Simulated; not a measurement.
# CH2Ge (triplet): PBE, r2SCAN, PBE0, B3LYP, BHLYP over a scan of the distance Ge1–C2, cc-pVTZ, part 2 of 3

Gaussian basis; cc-pVTZ, all electrons in the functionals. The steps go on from the part before.

### 15 PBE0, 1.957 Å

File in.yaml:

```yaml
crystal:
  periodic: [false, false, false]
  atoms:
    - {symbol: Ge, position_ang: [0.000000, 0.000000, 0.330803]}
    - {symbol: C, position_ang: [0.000000, 0.000000, -1.626483]}
    - {symbol: H, position_ang: [0.000000, 0.908852, -2.229454]}
    - {symbol: H, position_ang: [0.000000, -0.908852, -2.229454]}
basis:
  gaussian: {orbitals: cc-pVTZ}
magnetization: {spin_polarized: true, initial_magnetization: 2}
hamiltonian: {xc: {name: PBE0}}
output: {forces: true, orbitals: {seedname: orbitals}}
```

The run is started by

```console
> dft run in.yaml --threads 2 --pin off --events-out ev --progress --plain --max-ram 16896MiB --backend cuda --devices 0, --max-vram 18GiB
```

Standard output, cut to the lines that bear on the results:

```text
Functional definition: PBE0
  name "PBE0"
  cite "Adamo & Barone, J. Chem. Phys. 110, 6158 (1999) doi:10.1063/1.478522"
  cite "Perdew, Burke & Ernzerhof, Phys. Rev. Lett. 77, 3865 (1996) doi:10.1103/PhysRevLett.77.3865"
  parent pbe
[...]
707 factors; their error is unknown
[...]
mean field -57577.47095955 eV, -2115.9330303520 hartree, gradient 2.7e-5 eV, S^2 2.007990; 2 other end points of the search recorded, 0 dependent functions left out
[...]
Total energy: -57577.47098246 eV, -2115.9330311940 hartree
Atom 0 at     0.000000     0.000000     0.330803 Å, force    -0.000000     0.000000    -0.013599 eV/Å
Atom 1 at     0.000000     0.000000    -1.626483 Å, force    -0.000000    -0.000000    -0.023481 eV/Å
Atom 2 at     0.000000     0.908852    -2.229454 Å, force     0.000000    -0.018147     0.018540 eV/Å
Atom 3 at     0.000000    -0.908852    -2.229454 Å, force     0.000000     0.018147     0.018540 eV/Å
Dipole moment:     0.000000    -0.000000    -0.281711 e Å
```

Wall time 1.7 s (1 × H100 (card shared with other runs) with 2 threads of AMD EPYC 7R13, shared host); peak host memory 0.77 GiB.

From the report: ⟨S²⟩ of the determinant 2.008 (pure triplet: 2.00).

### 16 PBE0, 2.194 Å

File in.yaml:

```yaml
crystal:
  periodic: [false, false, false]
  atoms:
    - {symbol: Ge, position_ang: [0.000000, 0.000000, 0.369114]}
    - {symbol: C, position_ang: [0.000000, 0.000000, -1.824886]}
    - {symbol: H, position_ang: [0.000000, 0.908852, -2.427857]}
    - {symbol: H, position_ang: [0.000000, -0.908852, -2.427857]}
basis:
  gaussian: {orbitals: cc-pVTZ}
magnetization: {spin_polarized: true, initial_magnetization: 2}
hamiltonian: {xc: {name: PBE0}}
output: {orbitals: {seedname: orbitals}}
```

Launched as before.

Standard output, cut to the lines that bear on the results:

```text
Functional definition: PBE0
  name "PBE0"
  cite "Adamo & Barone, J. Chem. Phys. 110, 6158 (1999) doi:10.1063/1.478522"
  cite "Perdew, Burke & Ernzerhof, Phys. Rev. Lett. 77, 3865 (1996) doi:10.1103/PhysRevLett.77.3865"
  parent pbe
[...]
707 factors; their error is unknown
[...]
mean field -57577.13312471 eV, -2115.9206151504 hartree, gradient 2.7e-5 eV, S^2 2.008237; 1 other end points of the search recorded, 0 dependent functions left out
reference -57577.13314811 eV, -2115.9206160105 hartree; 21, 19 occupied and 80, 82 virtual orbitals, 707 factors
Total energy: -57577.13314811 eV, -2115.9206160105 hartree
```

It took 3.1 s on 1 × H100 (card shared with other runs) with 2 threads of AMD EPYC 7R13, shared host; peak host memory 0.76 GiB.

From the report: ⟨S²⟩ of the determinant 2.008 (pure triplet: 2.00).

From 1.957 Å: +0.338 eV.

The fields below are evaluated on a grid from the run's orbitals.

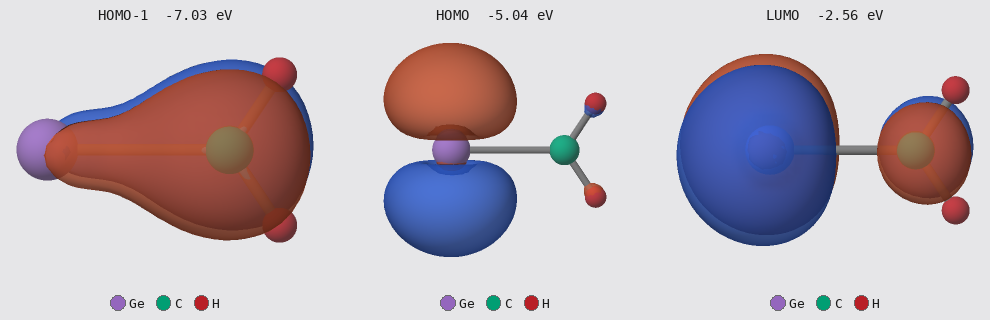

Frontier orbitals at PBE0/cc-pVTZ (alpha spin); each surface holds 70 % of the orbital's density, blue and red mark the sign.

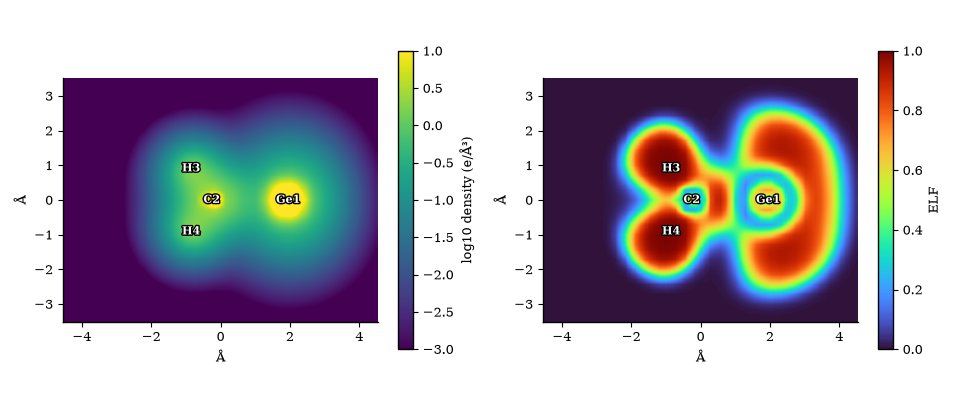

Density (left) and ELF (right) in a plane through or near 4 of the atoms.

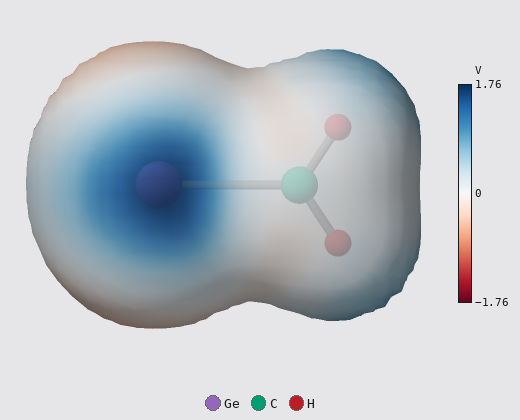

Electrostatic potential on the surface of density 0.002 e/bohr³; red is low, blue high. It runs from -0.40 to 1.76 V.

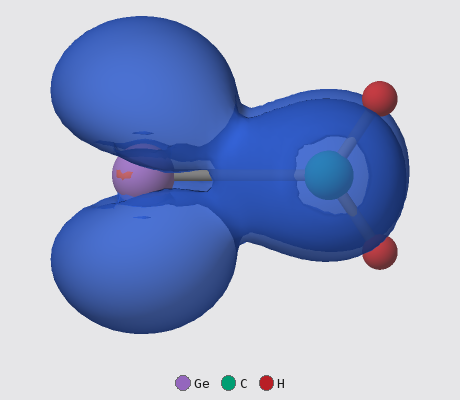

Spin density at ±0.03 e/Å³ (alpha excess blue, beta excess red).

### 17 PBE0, 2.767 Å

File in.yaml:

```yaml
crystal:
  periodic: [false, false, false]
  atoms:
    - {symbol: Ge, position_ang: [0.000000, 0.000000, 0.461851]}
    - {symbol: C, position_ang: [0.000000, 0.000000, -2.305149]}
    - {symbol: H, position_ang: [0.000000, 0.908852, -2.908119]}
    - {symbol: H, position_ang: [0.000000, -0.908852, -2.908119]}
basis:
  gaussian: {orbitals: cc-pVTZ}
magnetization: {spin_polarized: true, initial_magnetization: 2}
hamiltonian: {xc: {name: PBE0}}
output: {forces: true, orbitals: {seedname: orbitals}}
```

The command is unchanged.

Standard output, cut to the lines that bear on the results:

```text
Functional definition: PBE0
  name "PBE0"
  cite "Adamo & Barone, J. Chem. Phys. 110, 6158 (1999) doi:10.1063/1.478522"
  cite "Perdew, Burke & Ernzerhof, Phys. Rev. Lett. 77, 3865 (1996) doi:10.1103/PhysRevLett.77.3865"
  parent pbe
[...]
707 factors; their error is unknown
[...]
mean field -57575.44026932 eV, -2115.8584038623 hartree, gradient 9.2e-6 eV, S^2 2.013851; 5 other end points of the search recorded, 0 dependent functions left out
[...]
Total energy: -57575.44029412 eV, -2115.8584047737 hartree
Atom 0 at     0.000000     0.000000     0.461851 Å, force    -0.000000    -0.000000    -2.917606 eV/Å
Atom 1 at     0.000000     0.000000    -2.305149 Å, force    -0.000000     0.000000     2.304375 eV/Å
Atom 2 at     0.000000     0.908852    -2.908119 Å, force    -0.000000     0.166935     0.306616 eV/Å
Atom 3 at     0.000000    -0.908852    -2.908119 Å, force    -0.000000    -0.166935     0.306616 eV/Å
Dipole moment:    -0.000000     0.000000     0.322614 e Å
```

Wall time 2.5 s (1 × H100 (card shared with other runs) with 2 threads of AMD EPYC 7R13, shared host); peak host memory 0.77 GiB.

From the report: ⟨S²⟩ of the determinant 2.014 (pure triplet: 2.00).

From 1.957 Å: +2.031 eV.

### 18 PBE0, 3.569 Å

File in.yaml:

```yaml
crystal:
  periodic: [false, false, false]
  atoms:
    - {symbol: Ge, position_ang: [0.000000, 0.000000, 0.591651]}
    - {symbol: C, position_ang: [0.000000, 0.000000, -2.977349]}
    - {symbol: H, position_ang: [0.000000, 0.908852, -3.580319]}
    - {symbol: H, position_ang: [0.000000, -0.908852, -3.580319]}
basis:
  gaussian: {orbitals: cc-pVTZ}
magnetization: {spin_polarized: true, initial_magnetization: 2}
hamiltonian: {xc: {name: PBE0}}
output: {orbitals: {seedname: orbitals}}
```

Same command.

Standard output, cut to the lines that bear on the results:

```text
Functional definition: PBE0
  name "PBE0"
  cite "Adamo & Barone, J. Chem. Phys. 110, 6158 (1999) doi:10.1063/1.478522"
  cite "Perdew, Burke & Ernzerhof, Phys. Rev. Lett. 77, 3865 (1996) doi:10.1103/PhysRevLett.77.3865"
  parent pbe
[...]
707 factors; their error is unknown
[...]
mean field -57573.97932502 eV, -2115.8047151498 hartree, gradient 4.6e-6 eV, S^2 2.637304; 16 other end points of the search recorded, 0 dependent functions left out
reference -57573.97935103 eV, -2115.8047161056 hartree; 21, 19 occupied and 80, 82 virtual orbitals, 707 factors
Total energy: -57573.97935103 eV, -2115.8047161056 hartree
```

Run time: 12 s. Hardware: 1 × H100 (card shared with other runs) with 2 threads of AMD EPYC 7R13, shared host; peak host memory 0.77 GiB.

From the report: ⟨S²⟩ of the determinant 2.637 (pure triplet: 2.00). The determinant of PBE0 (⟨S²⟩ 2.64) is far from a pure spin state, so its energy mixes those of several spin states; that is harmless only where they are near-degenerate.

From 1.957 Å: +3.492 eV.

### 19 PBE0, 5.355 Å

File in.yaml:

```yaml
crystal:
  periodic: [false, false, false]
  atoms:
    - {symbol: Ge, position_ang: [0.000000, 0.000000, 4.317735]}
    - {symbol: C, position_ang: [0.000000, 0.000000, -1.037265]}
    - {symbol: H, position_ang: [0.000000, 0.908852, -1.640235]}
    - {symbol: H, position_ang: [0.000000, -0.908852, -1.640236]}
basis:
  gaussian: {orbitals: cc-pVTZ}
magnetization: {spin_polarized: true, initial_magnetization: 2}
hamiltonian: {xc: {name: PBE0}}
output: {orbitals: {seedname: orbitals}}
```

Launched as before.

Standard output, cut to the lines that bear on the results:

```text
Functional definition: PBE0
  name "PBE0"
  cite "Adamo & Barone, J. Chem. Phys. 110, 6158 (1999) doi:10.1063/1.478522"
  cite "Perdew, Burke & Ernzerhof, Phys. Rev. Lett. 77, 3865 (1996) doi:10.1103/PhysRevLett.77.3865"
  parent pbe
[...]
707 factors; their error is unknown
[...]
mean field -57573.77019513 eV, -2115.7970297679 hartree, gradient 3.8e-6 eV, S^2 2.761542; 24 other end points of the search recorded, 0 dependent functions left out
reference -57573.77022460 eV, -2115.7970308510 hartree; 21, 19 occupied and 80, 82 virtual orbitals, 707 factors
Total energy: -57573.77022460 eV, -2115.7970308510 hartree
```

Wall time 17 s (1 × H100 (card shared with other runs) with 2 threads of AMD EPYC 7R13, shared host); peak host memory 0.77 GiB.

From the report: ⟨S²⟩ of the determinant 2.762 (pure triplet: 2.00). The determinant of PBE0 (⟨S²⟩ 2.76) is far from a pure spin state, so its energy mixes those of several spin states; that is harmless only where they are near-degenerate.

From 1.957 Å: +3.701 eV.

### 20 B3LYP, 1.784 Å

File in.yaml:

```yaml
crystal:
  periodic: [false, false, false]
  atoms:
    - {symbol: Ge, position_ang: [0.000000, 0.000000, 0.302757]}
    - {symbol: C, position_ang: [0.000000, 0.000000, -1.481243]}
    - {symbol: H, position_ang: [0.000000, 0.908852, -2.084213]}
    - {symbol: H, position_ang: [0.000000, -0.908852, -2.084213]}
basis:
  gaussian: {orbitals: cc-pVTZ}
magnetization: {spin_polarized: true, initial_magnetization: 2}
hamiltonian: {xc: {name: B3LYP}}
```

Launched as before.

Standard output, cut to the lines that bear on the results:

```text
Functional definition: B3LYP
  name "B3LYP"
  cite "Stephens, Devlin, Chabalowski & Frisch, J. Phys. Chem. 98, 11623 (1994) doi:10.1021/j100096a001"
  cite "Becke, Phys. Rev. A 38, 3098 (1988) doi:10.1103/PhysRevA.38.3098"
  cite "Lee, Yang & Parr, Phys. Rev. B 37, 785 (1988) doi:10.1103/PhysRevB.37.785"
  cite "Vosko, Wilk & Nusair, Can. J. Phys. 58, 1200 (1980) doi:10.1139/p80-159"
[...]
698 factors; their error is unknown
[...]
mean field -57587.02269272 eV, -2116.2840500714 hartree, gradient 1.8e-5 eV, S^2 2.005239; 4 other end points of the search recorded, 0 dependent functions left out
reference -57587.02287728 eV, -2116.2840568539 hartree; 21, 19 occupied and 80, 82 virtual orbitals, 698 factors
Total energy: -57587.02287728 eV, -2116.2840568539 hartree
```

It took 1.7 s on 1 × H100 (card shared with other runs) with 2 threads of AMD EPYC 7R13, shared host; peak host memory 0.77 GiB.

From the report: ⟨S²⟩ of the determinant 2.005 (pure triplet: 2.00).

### 21 B3LYP, 1.957 Å

File in.yaml:

```yaml
crystal:
  periodic: [false, false, false]
  atoms:
    - {symbol: Ge, position_ang: [0.000000, 0.000000, 0.330803]}
    - {symbol: C, position_ang: [0.000000, 0.000000, -1.626483]}
    - {symbol: H, position_ang: [0.000000, 0.908852, -2.229454]}
    - {symbol: H, position_ang: [0.000000, -0.908852, -2.229454]}
basis:
  gaussian: {orbitals: cc-pVTZ}
magnetization: {spin_polarized: true, initial_magnetization: 2}
hamiltonian: {xc: {name: B3LYP}}
```

Launched as before.

Standard output, cut to the lines that bear on the results:

```text
Functional definition: B3LYP
  name "B3LYP"
  cite "Stephens, Devlin, Chabalowski & Frisch, J. Phys. Chem. 98, 11623 (1994) doi:10.1021/j100096a001"
  cite "Becke, Phys. Rev. A 38, 3098 (1988) doi:10.1103/PhysRevA.38.3098"
  cite "Lee, Yang & Parr, Phys. Rev. B 37, 785 (1988) doi:10.1103/PhysRevB.37.785"
  cite "Vosko, Wilk & Nusair, Can. J. Phys. 58, 1200 (1980) doi:10.1139/p80-159"
[...]
698 factors; their error is unknown
[...]
mean field -57587.38496828 eV, -2116.2973634528 hartree, gradient 2.6e-5 eV, S^2 2.005446; 2 other end points of the search recorded, 0 dependent functions left out
reference -57587.38515484 eV, -2116.2973703086 hartree; 21, 19 occupied and 80, 82 virtual orbitals, 698 factors
Total energy: -57587.38515484 eV, -2116.2973703086 hartree
```

Wall time 3 s (1 × H100 (card shared with other runs) with 2 threads of AMD EPYC 7R13, shared host); peak host memory 0.76 GiB.

From the report: ⟨S²⟩ of the determinant 2.005 (pure triplet: 2.00).

### 22 B3LYP, 2.194 Å

File in.yaml:

```yaml
crystal:
  periodic: [false, false, false]
  atoms:
    - {symbol: Ge, position_ang: [0.000000, 0.000000, 0.369114]}
    - {symbol: C, position_ang: [0.000000, 0.000000, -1.824886]}
    - {symbol: H, position_ang: [0.000000, 0.908852, -2.427857]}
    - {symbol: H, position_ang: [0.000000, -0.908852, -2.427857]}
basis:
  gaussian: {orbitals: cc-pVTZ}
magnetization: {spin_polarized: true, initial_magnetization: 2}
hamiltonian: {xc: {name: B3LYP}}
```

Same command.

Standard output, cut to the lines that bear on the results:

```text
Functional definition: B3LYP
  name "B3LYP"
  cite "Stephens, Devlin, Chabalowski & Frisch, J. Phys. Chem. 98, 11623 (1994) doi:10.1021/j100096a001"
  cite "Becke, Phys. Rev. A 38, 3098 (1988) doi:10.1103/PhysRevA.38.3098"
  cite "Lee, Yang & Parr, Phys. Rev. B 37, 785 (1988) doi:10.1103/PhysRevB.37.785"
  cite "Vosko, Wilk & Nusair, Can. J. Phys. 58, 1200 (1980) doi:10.1139/p80-159"
[...]
698 factors; their error is unknown
[...]
mean field -57587.10591139 eV, -2116.2871083011 hartree, gradient 2.9e-5 eV, S^2 2.005756; 1 other end points of the search recorded, 0 dependent functions left out
reference -57587.10610209 eV, -2116.2871153092 hartree; 21, 19 occupied and 80, 82 virtual orbitals, 698 factors
Total energy: -57587.10610209 eV, -2116.2871153092 hartree
```

It took 2.9 s on 1 × H100 (card shared with other runs) with 2 threads of AMD EPYC 7R13, shared host; peak host memory 0.76 GiB.

From the report: ⟨S²⟩ of the determinant 2.006 (pure triplet: 2.00).

From 1.957 Å: +0.279 eV.

### 23 B3LYP, 2.767 Å

File in.yaml:

```yaml
crystal:
  periodic: [false, false, false]
  atoms:
    - {symbol: Ge, position_ang: [0.000000, 0.000000, 0.461851]}
    - {symbol: C, position_ang: [0.000000, 0.000000, -2.305149]}
    - {symbol: H, position_ang: [0.000000, 0.908852, -2.908119]}
    - {symbol: H, position_ang: [0.000000, -0.908852, -2.908119]}
basis:
  gaussian: {orbitals: cc-pVTZ}
magnetization: {spin_polarized: true, initial_magnetization: 2}
hamiltonian: {xc: {name: B3LYP}}
```

The command is unchanged.

Standard output, cut to the lines that bear on the results:

```text
Functional definition: B3LYP
  name "B3LYP"
  cite "Stephens, Devlin, Chabalowski & Frisch, J. Phys. Chem. 98, 11623 (1994) doi:10.1021/j100096a001"
  cite "Becke, Phys. Rev. A 38, 3098 (1988) doi:10.1103/PhysRevA.38.3098"
  cite "Lee, Yang & Parr, Phys. Rev. B 37, 785 (1988) doi:10.1103/PhysRevB.37.785"
  cite "Vosko, Wilk & Nusair, Can. J. Phys. 58, 1200 (1980) doi:10.1139/p80-159"
[...]
698 factors; their error is unknown
[...]
mean field -57585.54486262 eV, -2116.2297408172 hartree, gradient 1.2e-5 eV, S^2 2.009374; 8 other end points of the search recorded, 0 dependent functions left out
reference -57585.54506635 eV, -2116.2297483040 hartree; 21, 19 occupied and 80, 82 virtual orbitals, 698 factors
Total energy: -57585.54506635 eV, -2116.2297483040 hartree
```

Run time: 3.7 s. Hardware: 1 × H100 (card shared with other runs) with 2 threads of AMD EPYC 7R13, shared host; peak host memory 0.76 GiB.

From the report: ⟨S²⟩ of the determinant 2.009 (pure triplet: 2.00).

From 1.957 Å: +1.840 eV.

### 24 B3LYP, 3.569 Å

File in.yaml:

```yaml
crystal:
  periodic: [false, false, false]
  atoms:
    - {symbol: Ge, position_ang: [0.000000, 0.000000, 0.591651]}
    - {symbol: C, position_ang: [0.000000, 0.000000, -2.977349]}
    - {symbol: H, position_ang: [0.000000, 0.908852, -3.580319]}
    - {symbol: H, position_ang: [0.000000, -0.908852, -3.580319]}
basis:
  gaussian: {orbitals: cc-pVTZ}
magnetization: {spin_polarized: true, initial_magnetization: 2}
hamiltonian: {xc: {name: B3LYP}}
```

Same command.

Standard output, cut to the lines that bear on the results:

```text
Functional definition: B3LYP
  name "B3LYP"
  cite "Stephens, Devlin, Chabalowski & Frisch, J. Phys. Chem. 98, 11623 (1994) doi:10.1021/j100096a001"
  cite "Becke, Phys. Rev. A 38, 3098 (1988) doi:10.1103/PhysRevA.38.3098"
  cite "Lee, Yang & Parr, Phys. Rev. B 37, 785 (1988) doi:10.1103/PhysRevB.37.785"
  cite "Vosko, Wilk & Nusair, Can. J. Phys. 58, 1200 (1980) doi:10.1139/p80-159"
[...]
698 factors; their error is unknown
[...]
mean field -57584.06004109 eV, -2116.1751746322 hartree, gradient 8.2e-6 eV, S^2 2.489507; 18 other end points of the search recorded, 0 dependent functions left out
reference -57584.06025175 eV, -2116.1751823738 hartree; 21, 19 occupied and 80, 82 virtual orbitals, 698 factors
Total energy: -57584.06025175 eV, -2116.1751823738 hartree
```

Run time: 6.5 s. Hardware: 1 × H100 (card shared with other runs) with 2 threads of AMD EPYC 7R13, shared host; peak host memory 0.77 GiB.

From the report: ⟨S²⟩ of the determinant 2.490 (pure triplet: 2.00).

From 1.957 Å: +3.325 eV.

### 25 B3LYP, 5.355 Å

File in.yaml:

```yaml
crystal:
  periodic: [false, false, false]
  atoms:
    - {symbol: Ge, position_ang: [0.000000, 0.000000, 4.317735]}
    - {symbol: C, position_ang: [0.000000, 0.000000, -1.037265]}
    - {symbol: H, position_ang: [0.000000, 0.908852, -1.640235]}
    - {symbol: H, position_ang: [0.000000, -0.908852, -1.640236]}
basis:
  gaussian: {orbitals: cc-pVTZ}
magnetization: {spin_polarized: true, initial_magnetization: 2}
hamiltonian: {xc: {name: B3LYP}}
```

Same command.

Standard output, cut to the lines that bear on the results:

```text
Functional definition: B3LYP
  name "B3LYP"
  cite "Stephens, Devlin, Chabalowski & Frisch, J. Phys. Chem. 98, 11623 (1994) doi:10.1021/j100096a001"
  cite "Becke, Phys. Rev. A 38, 3098 (1988) doi:10.1103/PhysRevA.38.3098"
  cite "Lee, Yang & Parr, Phys. Rev. B 37, 785 (1988) doi:10.1103/PhysRevB.37.785"
  cite "Vosko, Wilk & Nusair, Can. J. Phys. 58, 1200 (1980) doi:10.1139/p80-159"
[...]
698 factors; their error is unknown
[...]
mean field -57583.81149487 eV, -2116.1660407271 hartree, gradient 3.2e-6 eV, S^2 2.703010; 20 other end points of the search recorded, 0 dependent functions left out
reference -57583.81173281 eV, -2116.1660494711 hartree; 21, 19 occupied and 80, 82 virtual orbitals, 698 factors
Total energy: -57583.81173281 eV, -2116.1660494711 hartree
```

It took 18 s on 1 × H100 (card shared with other runs) with 2 threads of AMD EPYC 7R13, shared host; peak host memory 0.77 GiB.

From the report: ⟨S²⟩ of the determinant 2.703 (pure triplet: 2.00). The determinant of B3LYP (⟨S²⟩ 2.70) is far from a pure spin state, so its energy mixes those of several spin states; that is harmless only where they are near-degenerate.

From 1.957 Å: +3.573 eV.

### 26 BHLYP, 1.784 Å

File in.yaml:

```yaml
crystal:
  periodic: [false, false, false]
  atoms:
    - {symbol: Ge, position_ang: [0.000000, 0.000000, 0.302757]}
    - {symbol: C, position_ang: [0.000000, 0.000000, -1.481243]}
    - {symbol: H, position_ang: [0.000000, 0.908852, -2.084213]}
    - {symbol: H, position_ang: [0.000000, -0.908852, -2.084213]}
basis:
  gaussian: {orbitals: cc-pVTZ}
magnetization: {spin_polarized: true, initial_magnetization: 2}
hamiltonian: {xc: {name: BHLYP}}
```

The command is unchanged.

Standard output, cut to the lines that bear on the results:

```text
Functional definition: BHLYP
  name "BHLYP"
  cite "Becke, J. Chem. Phys. 98, 1372 (1993) doi:10.1063/1.464304"
  cite "Becke, Phys. Rev. A 38, 3098 (1988) doi:10.1103/PhysRevA.38.3098"
  cite "Lee, Yang & Parr, Phys. Rev. B 37, 785 (1988) doi:10.1103/PhysRevB.37.785"
[...]
753 factors; their error is unknown
[...]
mean field -57584.59957098 eV, -2116.1950019901 hartree, gradient 1.6e-5 eV, S^2 2.008366; 3 other end points of the search recorded, 0 dependent functions left out
reference -57584.59969454 eV, -2116.1950065308 hartree; 21, 19 occupied and 80, 82 virtual orbitals, 753 factors
Total energy: -57584.59969454 eV, -2116.1950065308 hartree
```

Wall time 1.8 s (1 × H100 (card shared with other runs) with 2 threads of AMD EPYC 7R13, shared host); peak host memory 0.76 GiB.

From the report: ⟨S²⟩ of the determinant 2.008 (pure triplet: 2.00).

### 27 BHLYP, 1.957 Å

File in.yaml:

```yaml
crystal:
  periodic: [false, false, false]
  atoms:
    - {symbol: Ge, position_ang: [0.000000, 0.000000, 0.330803]}
    - {symbol: C, position_ang: [0.000000, 0.000000, -1.626483]}
    - {symbol: H, position_ang: [0.000000, 0.908852, -2.229454]}
    - {symbol: H, position_ang: [0.000000, -0.908852, -2.229454]}
basis:
  gaussian: {orbitals: cc-pVTZ}
magnetization: {spin_polarized: true, initial_magnetization: 2}
hamiltonian: {xc: {name: BHLYP}}
```

Launched as before.

Standard output, cut to the lines that bear on the results:

```text
Functional definition: BHLYP
  name "BHLYP"
  cite "Becke, J. Chem. Phys. 98, 1372 (1993) doi:10.1063/1.464304"
  cite "Becke, Phys. Rev. A 38, 3098 (1988) doi:10.1103/PhysRevA.38.3098"
  cite "Lee, Yang & Parr, Phys. Rev. B 37, 785 (1988) doi:10.1103/PhysRevB.37.785"
[...]
753 factors; their error is unknown
[...]
mean field -57584.91262216 eV, -2116.2065064088 hartree, gradient 2.7e-5 eV, S^2 2.008861; 2 other end points of the search recorded, 0 dependent functions left out
reference -57584.91274740 eV, -2116.2065110110 hartree; 21, 19 occupied and 80, 82 virtual orbitals, 753 factors
Total energy: -57584.91274740 eV, -2116.2065110110 hartree
```

Run time: 3.9 s. Hardware: 1 × H100 (card shared with other runs) with 2 threads of AMD EPYC 7R13, shared host; peak host memory 0.75 GiB.

From the report: ⟨S²⟩ of the determinant 2.009 (pure triplet: 2.00).

(Part 2 of 3 ends here.)
